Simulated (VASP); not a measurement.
# GaN: infrared lines

GaN in the hexagonal space group P6₃mc; a = 3.158 Å and c = 5.148 Å. The modes were computed with LDA in VASP, at the computed lattice constants. Each line is drawn with a width of 8 cm⁻¹, chosen for the plot; the lines are those of transverse modes, and the longitudinal ones of polar modes lie higher.

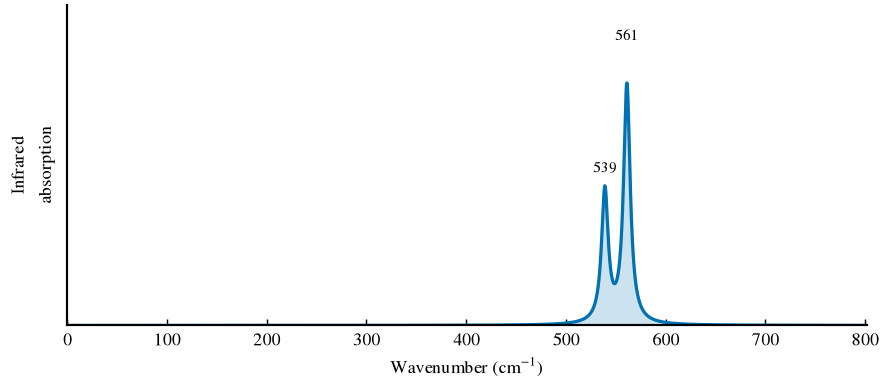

Of the 12 modes at the zone centre three are acoustic. The other 9 lie at six frequencies. The strongest infrared line is the one at 561.2 cm⁻¹.

| frequency (cm⁻¹) | modes | infrared (strongest = 100) |
| --- | --- | --- |
| 140.0 | 2 | 0 |
| 337.1 | 1 | 0 |
| 539.1 | 1 | 55 |
| 561.2 | 2 | 100 |
| 570.1 | 2 | 0 |
| 697.7 | 1 | 0 |

Measured cost: 13 min on 8 MPI ranks of AMD EPYC 7R43 (Zen 3), shared host (VASP, DFPT phonons and dielectric response, LDA, GaN, 4 atoms, k-mesh 14×14×8, cutoff 560 eV).
